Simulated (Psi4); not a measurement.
**A workflow on HOF (hypofluorous acid)**

Wanted: a geometry optimisation (r2SCAN-3c/def2-mTZVPP), then the harmonic vibrations, then the energy (MP2/def2-TZVPP) of HOF (hypofluorous acid). 

The calculation is run with Psi4 1.11.

**Experimental background.**

From NIST CCCBDB; in doubt, as an older value, an estimate or one at odds with other calculations, for the gas: dipole moment 2.23 D.

How close the calculation comes is told below.

### 1 The system as given

HOF has 3 atoms, charge 0, and is taken as a singlet. SMILES: `OF`. Geometry: relaxed at PBE0-D4/def2-TZVP (4 decimals). The run starts from this shape.

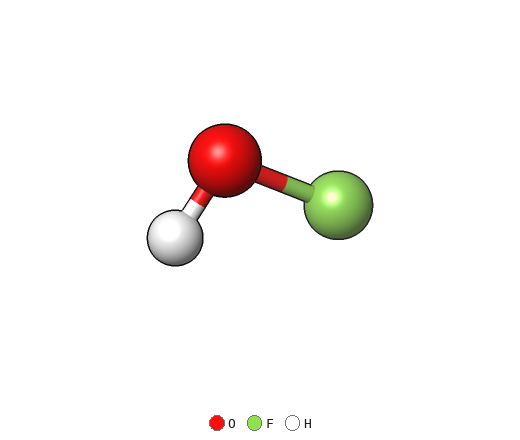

Viewed from a chosen angle; oxygen red, fluorine green, hydrogen white.

### 2 A geometry optimisation at r2SCAN-3c/def2-mTZVPP (density fitting) (run 1)

Contents of fho.sdf:

```

     RDKit          3D

  3  2  0  0  0  0  0  0  0  0999 V2000
    0.4306   -0.2103    0.2163 O   0  0  0  0  0  0  0  0  0  0  0  0
   -0.2219    1.0146   -0.0110 F   0  0  0  0  0  0  0  0  0  0  0  0
   -0.2087   -0.8043   -0.2054 H   0  0  0  0  0  0  0  0  0  0  0  0
  2  1  1  0
  3  1  1  0
M  END
$$$$
```

Contents of run.py:

```python
import psi4
from rdkit import Chem

psi4.set_memory(1600000000)
psi4.set_num_threads(1)
psi4.core.set_output_file('output.dat', False)

rd = Chem.SDMolSupplier('fho.sdf', removeHs=False, sanitize=False)[0]
xyz = rd.GetConformer().GetPositions()
atoms = '\n'.join(f'{a.GetSymbol()} {x:.4f} {y:.4f} {z:.4f}' for a, (x, y, z) in zip(rd.GetAtoms(), xyz))
mol = psi4.geometry('0 1\n' + atoms + '')

psi4.set_options({
    'geom_maxiter': 60,
})

energy_value, wavefunction = psi4.optimize('r2scan-3c', return_wfn=True)
print(f'total energy {energy_value:.8f} hartree = {energy_value * 27.211386:.5f} eV')
print(mol.to_string(dtype='xyz', units='Angstrom'))
```

Run with:

```sh
$ python run.py
```

output.dat:

```text
gradient() will perform analytic gradient computation.

   => Loading Basis Set <=

    Name: DEF2-MTZVPP
    Role: ORBITAL
    Keyword: BASIS

   => R2SCAN3C: Empirical Dispersion <=

        a1 =       0.420000
        a2 =       5.650000
       alp =      16.000000
        s6 =       1.000000
        s8 =       0.000000
        s9 =       2.000000
        ga =       2.000000
        gc =       1.000000
        wf =       6.000000

         ---------------------------------------------------------
                                   SCF
                              RKS Reference
                        1 Threads,   1525 MiB Core
         ---------------------------------------------------------

  ==> Geometry <==

    Molecular point group: cs
    Full point group: Cs

    Geometry (in Angstrom), charge = 0, multiplicity = 1:

       Center              X                  Y                   Z               Mass
    ------------   -----------------  -----------------  -----------------  -----------------
         O            0.380586385905    -0.632722343474     0.000000000000    15.994914619570
         F           -0.300096069863     0.597916898713     0.000000000000    18.998403162730
         H           -0.383102833087    -1.229505517495     0.000000000000     1.007825032230

  Running in cs symmetry.

  Rotational constants: A =     19.73105  B =      0.93445  C =      0.89219 [cm^-1]
  Rotational constants: A = 591521.87226  B =  28014.06059  C =  26747.32601 [MHz]
  Nuclear repulsion =   34.063470202339467

  Charge       = 0
  Multiplicity = 1
  Electrons    = 18
  Nalpha       = 9
  Nbeta        = 9

  ==> Algorithm <==

  SCF Algorithm Type is DF.
  DIIS enabled.
  MOM disabled.
  Fractional occupation disabled.
  Guess Type is SAD.
  Energy threshold   = 1.00e-08
  Density threshold  = 1.00e-08
  Integral threshold = 1.00e-12

  ==> Primary Basis <==

  Basis Set: DEF2-MTZVPP
    Blend: DEF2-MTZVPP
    Number of shells: 23
    Number of basis functions: 53
    Number of Cartesian functions: 57
    Spherical Harmonics?: true
    Max angular momentum: 2

  ==> DFT Potential <==

   => LibXC <=

    Version 7.1.2

   => Composite Functional: R2SCAN3C <=

    Deriv               =              1
    GGA                 =           TRUE
    Meta                =           TRUE

    Exchange Hybrid     =          FALSE
    MP2 Hybrid          =          FALSE

   => Exchange Functionals <=

    1.0000   XC_MGGA_X_R2SCAN

   => Correlation Functionals <=

    1.0000   XC_MGGA_C_R2SCAN

   => LibXC Density Thresholds  <==

    XC_MGGA_C_R2SCAN:  1.00E-15
    XC_MGGA_X_R2SCAN:  1.00E-11

   => Molecular Quadrature <=

    Radial Scheme          =       TREUTLER
    Pruning Scheme         =           NONE
    Nuclear Scheme         =       TREUTLER

    Blocking Scheme        =         OCTREE
    BS radius alpha        =              1
    Pruning alpha          =              1
    Radial Points          =             75
    Spherical Points       =            302
    Total Points           =          65520
    Total Blocks           =            548
    Max Points             =            254
    Max Functions          =             52
    Weights Tolerance      =       1.00E-15

   => Loading Basis Set <=

    Name: (DEF2-MTZVPP AUX)
    Role: JKFIT
    Keyword: DF_BASIS_SCF

  ==> Integral Setup <==

  DFHelper Memory: AOs need 0.004 GiB; user supplied 0.883 GiB.
  SCF_SUBTYPE=INCORE selected. In-core MEM_DF algorithm will be used.
  Using in-core AOs.

  ==> MemDFJK: Density-Fitted J/K Matrices <==

    J tasked:                   Yes
    K tasked:                    No
    wK tasked:                   No
    Memory [MiB]:               904
    Algorithm:                 Core
    Schwarz Cutoff:           1E-12
    Mask sparsity (%):       0.2136
    Fitting Condition:        1E-10

   => Auxiliary Basis Set <=

  Basis Set: (DEF2-MTZVPP AUX)
    Blend: DEF2-UNIVERSAL-JKFIT
    Number of shells: 56
    Number of basis functions: 172
    Number of Cartesian functions: 206
    Spherical Harmonics?: true
    Max angular momentum: 4

  Cached 100.0% of DFT collocation blocks in 0.234 [GiB].

  Minimum eigenvalue in the overlap matrix is 1.6510122288E-03.
  Reciprocal condition number of the overlap matrix is 3.6014099119E-04.
    Using symmetric orthogonalization.

  ==> Pre-Iterations <==

  SCF Guess: Superposition of Atomic Densities via on-the-fly atomic UHF (no occupation information).

   -------------------------
    Irrep   Nso     Nmo
   -------------------------
     A'        38      38
     A"        15      15
   -------------------------
    Total      53      53
   -------------------------

  ==> Iterations <==

                           Total Energy        Delta E     RMS |[F,P]|

   @DF-RKS iter SAD:  -175.21996746102423   -1.75220e+02   0.00000e+00
   @DF-RKS iter   1:  -175.47604300981197   -2.56076e-01   9.81939e-03 DIIS/ADIIS
   @DF-RKS iter   2:  -175.39078747489467    8.52555e-02   1.51305e-02 DIIS/ADIIS
   @DF-RKS iter   3:  -175.51973947990959   -1.28952e-01   4.50332e-03 DIIS/ADIIS
   @DF-RKS iter   4:  -175.52950611600377   -9.76664e-03   1.02767e-03 DIIS/ADIIS
   @DF-RKS iter   5:  -175.53006080013469   -5.54684e-04   1.64713e-04 DIIS/ADIIS
   @DF-RKS iter   6:  -175.53007601806493   -1.52179e-05   1.26451e-05 DIIS
   @DF-RKS iter   7:  -175.53007611245980   -9.43949e-08   1.60226e-06 DIIS
   @DF-RKS iter   8:  -175.53007611416487   -1.70508e-09   3.32775e-07 DIIS
   @DF-RKS iter   9:  -175.53007611424539   -8.05187e-11   2.35894e-08 DIIS
   @DF-RKS iter  10:  -175.53007611424565   -2.55795e-13   4.42774e-09 DIIS
  Energy and wave function converged.

[... 28 lines left out ...]
  @DF-RKS Final Energy:  -175.53007611424565
[... 4 lines left out ...]
    One-Electron Energy =                -311.1038770195495431
[... 1 line left out ...]
    DFT Exchange-Correlation Energy =     -19.2588796298682929
[... 1 line left out ...]
    VV10 Nonlocal Energy =                  0.0000000000000000
[... 15 lines left out ...]
 Dipole X            :         -0.3411445           -0.0742216           -0.4153661
[... 1 line left out ...]
 Dipole Z            :          0.0000000            0.0000000            0.0000000
[... 111 lines left out ...]
	                                 ==> Convergence Check <==
[... 6 lines left out ...]
	   Step    Total Energy     Delta E     Max Force     RMS Force      Max Disp      RMS Disp   ~
[... 76 lines left out ...]
    Weights Tolerance      =       1.00E-15
[... 42 lines left out ...]
   @DF-RKS iter   0:  -175.52294317284171   -1.75523e+02   1.32492e-03
[... 1 line left out ...]
   @DF-RKS iter   2:  -175.53051804429600   -3.87673e-05   2.31188e-04 DIIS/ADIIS
[... 1 line left out ...]
   @DF-RKS iter   4:  -175.53054879638211   -5.87356e-07   1.09892e-05 DIIS
[... 1 line left out ...]
   @DF-RKS iter   6:  -175.53054886109732   -1.60093e-08   3.77715e-07 DIIS
[... 1 line left out ...]
   @DF-RKS iter   8:  -175.53054886118883   -2.27374e-12   4.72883e-09 DIIS
[... 7 lines left out ...]
    Final Occupation by Irrep:
[... 9 lines left out ...]
    Nuclear Repulsion Energy =             33.5725601088314036
[... 1 line left out ...]
    Two-Electron Energy =                 120.2905272913120598
[... 1 line left out ...]
    Empirical Dispersion Energy =           0.0038468308946925
[... 1 line left out ...]
    Total Energy =                       -175.5305488611888336
[... 15 lines left out ...]
 Dipole Y            :          1.1229563           -1.7484224           -0.6254661
[... 41 lines left out ...]
    Weights Tolerance      =       1.00E-15
[... 41 lines left out ...]
	Measures of convergence in internal coordinates in au.
[... 6 lines left out ...]
	  Convergence Criteria     1.00e-06 *    3.00e-04 *             o    1.20e-03 *             o
[... 89 lines left out ...]
                           Total Energy        Delta E     RMS |[F,P]|
[... 2 lines left out ...]
   @DF-RKS iter   1:  -175.53060371616891   -2.53534e-03   1.73431e-04 DIIS/ADIIS
[... 1 line left out ...]
   @DF-RKS iter   3:  -175.53061999719094   -8.19950e-05   5.98741e-05 DIIS
[... 1 line left out ...]
   @DF-RKS iter   5:  -175.53062189293087   -3.15370e-08   1.98466e-06 DIIS
[... 1 line left out ...]
   @DF-RKS iter   7:  -175.53062189500025   -1.81899e-11   4.24322e-08 DIIS
[... 1 line left out ...]
  Energy and wave function converged.
[... 12 lines left out ...]
  @DF-RKS Final Energy:  -175.53062189500170
[... 4 lines left out ...]
    One-Electron Energy =                -309.9260908640672483
[... 1 line left out ...]
    DFT Exchange-Correlation Energy =     -19.2417866815961460
[... 1 line left out ...]
    VV10 Nonlocal Energy =                  0.0000000000000000
[... 15 lines left out ...]
 Dipole X            :         -0.3394955           -0.0697340           -0.4092295
[... 1 line left out ...]
 Dipole Z            :          0.0000000            0.0000000            0.0000000
[... 80 lines left out ...]
	                                 ==> Convergence Check <==
[... 6 lines left out ...]
	   Step    Total Energy     Delta E     Max Force     RMS Force      Max Disp      RMS Disp
[... 65 lines left out ...]
    Weights Tolerance      =       1.00E-15
[... 21 lines left out ...]
   @DF-RKS iter   0:  -175.53104609160712   -1.75531e+02   8.37799e-05
[... 1 line left out ...]
   @DF-RKS iter   2:  -175.53061950059032    1.47571e-06   5.74749e-05 DIIS
[... 1 line left out ...]
   @DF-RKS iter   4:  -175.53062131246827   -1.83747e-08   1.10952e-06 DIIS
[... 1 line left out ...]
   @DF-RKS iter   6:  -175.53062131317284   -5.80371e-11   2.75506e-08 DIIS
[... 1 line left out ...]
  Energy and wave function converged.
[... 1 line left out ...]
  ==> Post-Iterations <==

   Electrons on quadrature grid:
      Ntotal   =   17.9999996631 ; deviation = -3.369e-07

    Orbital Energies [Eh]
    ---------------------

    Doubly Occupied:

       1Ap   -24.530364     2Ap   -19.063577     3Ap    -1.207652
       4Ap    -0.943491     5Ap    -0.539557     6Ap    -0.465816
       1App   -0.427881     7Ap    -0.347799     2App   -0.281549

    Virtual:

       8Ap    -0.105073     9Ap     0.064886    10Ap     0.328358
      11Ap     0.388991     3App    0.399295    12Ap     0.441183
      13Ap     0.474458     4App    0.475435    14Ap     0.517605
[... 11 lines of this table left out ...]
      37Ap    43.244267    38Ap    57.243548

    Final Occupation by Irrep:
             Ap   App
    DOCC [     7,    2 ]
    NA   [     7,    2 ]
    NB   [     7,    2 ]

  @DF-RKS Final Energy:  -175.53062131317313

   => Energetics <=

    Nuclear Repulsion Energy =             33.4627483042639042
    One-Electron Energy =                -309.9379438674648100
    Two-Electron Energy =                 120.1827735322304704
    DFT Exchange-Correlation Energy =     -19.2420847761967977
    Empirical Dispersion Energy =           0.0038854939940835
    VV10 Nonlocal Energy =                  0.0000000000000000
    Total Energy =                       -175.5306213131731283

Computation Completed

Properties will be evaluated at   0.000000,   0.000000,   0.000000 [a0]

Properties computed using the SCF density matrix

 Multipole Moments:

 ------------------------------------------------------------------------------------
     Multipole            Electronic (a.u.)      Nuclear  (a.u.)        Total (a.u.)
 ------------------------------------------------------------------------------------

 L = 1.  Multiply by 2.5417464519 to convert [e a0] to [Debye]
 Dipole X            :         -0.3394092           -0.0697005           -0.4091097
 Dipole Y            :          1.1154694           -1.7399205           -0.6244510
 Dipole Z            :          0.0000000            0.0000000            0.0000000
 Magnitude           :                                                    0.7465318

 ------------------------------------------------------------------------------------

	total time  =          3 seconds =       0.05 minutes

         ------------------------------------------------------------
                                   SCF GRAD
         ------------------------------------------------------------

  ==> Geometry <==

    Molecular point group: cs
    Full point group: Cs

    Geometry (in Angstrom), charge = 0, multiplicity = 1:

       Center              X                  Y                   Z               Mass
    ------------   -----------------  -----------------  -----------------  -----------------
         O            0.387697670711    -0.646803398654     0.000000000000    15.994914619570
         F           -0.306020754336     0.610253057497     0.000000000000    18.998403162730
         H           -0.384278482689    -1.238576578842     0.000000000000     1.007825032230

  Nuclear repulsion =   33.462748304263904

   => Molecular Quadrature <=

    Radial Scheme          =       TREUTLER
    Pruning Scheme         =           NONE
    Nuclear Scheme         =       TREUTLER

    Blocking Scheme        =         OCTREE
    BS radius alpha        =              1
    Pruning alpha          =              1
    Radial Points          =             75
    Spherical Points       =            302
    Total Points           =          65541
    Total Blocks           =            547
    Max Points             =            256
    Max Functions          =             52
    Weights Tolerance      =       1.00E-15

  -Total Gradient:
     Atom            X                  Y                   Z
    ------   -----------------  -----------------  -----------------
       1        0.000397400730    -0.000139799961     0.000000000000
       2        0.000331345810    -0.000158488433     0.000000000000
       3        0.000341575300    -0.000172185982     0.000000000000

	total time  =          0 seconds =       0.00 minutes

    			-----------------------------------------

    			 OPTKING 3.0: for geometry optimizations

    			        with contributions from

    			-----------------------------------------

	                            ===> Fragment 1 <==

	 Z (Atomic Numbers)          Masses                          Geom
	       8.000000            15.994915          0.73264242 -1.22228128  0.00000000
	       9.000000            18.998403         -0.57829541  1.15321115  0.00000000
	       1.000000             1.007825         -0.72618109 -2.34057052  0.00000000

	 - Coordinate -           - BOHR/RAD -       - ANG/DEG -
	 R(1,2)           =         2.713213           1.435770
	 R(1,3)           =         1.838134           0.972699
	 B(2,1,3)         =         1.720548          98.580141

	        --- Internal Coordinate Step in ANG or DEG, aJ/ANG or AJ/DEG ---
	-------------------------------------------------------------------------------
	           Coordinate      Previous         Force          Change          New
	           ----------      --------        ------          ------        ------
	               R(1,2)       1.43577       -0.00004       -0.00002       1.43575
	               R(1,3)       0.97270       -0.00024       -0.00003       0.97267
	             B(2,1,3)      98.58014        0.00000        0.00446      98.58460
	-------------------------------------------------------------------------------

	                                 ==> Convergence Check <==

	Measures of convergence in internal coordinates in au.

	Criteria marked as inactive (o), active & met (*), and active & unmet ( ).

	----------------------------------------------------------------------------------------------
	   Step    Total Energy     Delta E     Max Force     RMS Force      Max Disp      RMS Disp
	----------------------------------------------------------------------------------------------
	  Convergence Criteria     1.00e-06 *    3.00e-04 *             o    1.20e-03 *             o
	----------------------------------------------------------------------------------------------
	     4    -175.53062131    5.82e-07 *    2.94e-05 *    1.98e-05 o    7.79e-05 *    5.78e-05 o  ~
	----------------------------------------------------------------------------------------------

Next Geometry in Ang
	Fragment 1 (Ang)

	    O   0.3876654918  -0.6467985652   0.0000000000
	    F  -0.3060079988   0.6102633935   0.0000000000
	    H  -0.3842590593  -1.2385917483   0.0000000000

    Final optimized geometry and variables:
    Molecular point group: cs
    Full point group: Cs

    Geometry (in Angstrom), charge = 0, multiplicity = 1:

    O            0.387697670711    -0.646803398654     0.000000000000
    F           -0.306020754336     0.610253057497     0.000000000000
    H           -0.384278482689    -1.238576578842     0.000000000000

[set-up sections that repeat, and orbital energies of the middle runs, are left out above]
```

On the terminal:

```text
Some dependencies such as QCElemental have not yet finished migration to pydantic v2. If issues are encountered please downgrade pydantic or upgrade QCElemental as appropriate
	Energy has increased in a minimization.
	Energy ratio indicates iffy step.
	Intrafrag trust radius decreased to   0.25.
Optimizer: Optimization complete!
total energy -175.53062131 hartree = -4776.43149 eV
3
0 1 FHO
O                     0.387697670711    -0.646803398654     0.000000000000
F                    -0.306020754336     0.610253057497     0.000000000000
H                    -0.384278482689    -1.238576578842     0.000000000000
```

Wall time 17 s (1 thread of AMD EPYC 7B13 (Zen 3), shared host); peak memory 0.51 GiB.

Steps, from the record of the run:

```csv
step,energy from the first frame kept (eV),largest force (eV/Å)
0,0.0000,1.0127
1,-0.0129,0.2534
2,-0.0149,0.0759
3,-0.0148,0.0217
```

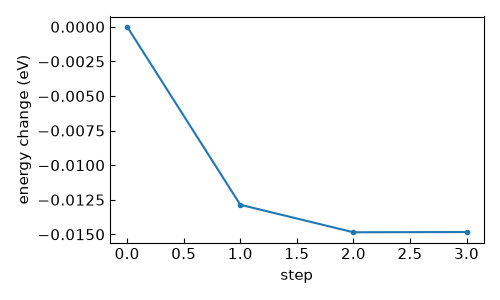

Energy along the run.

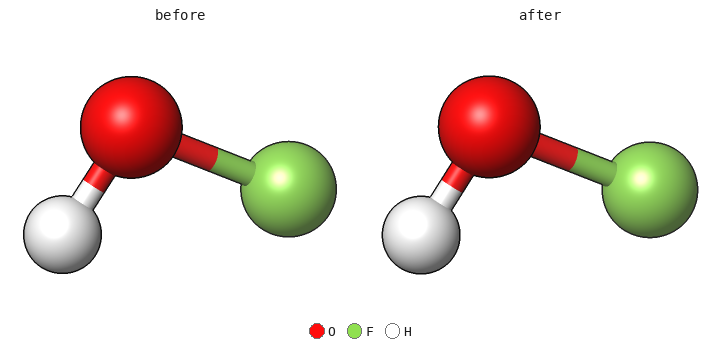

Before and after, at one scale.

After the run. Bond lengths: O1–F2 1.436 Å, O1–H3 0.973 Å. Angles: F2–O1–H3 98.6°.

(Part 1 of 2 ends here.)
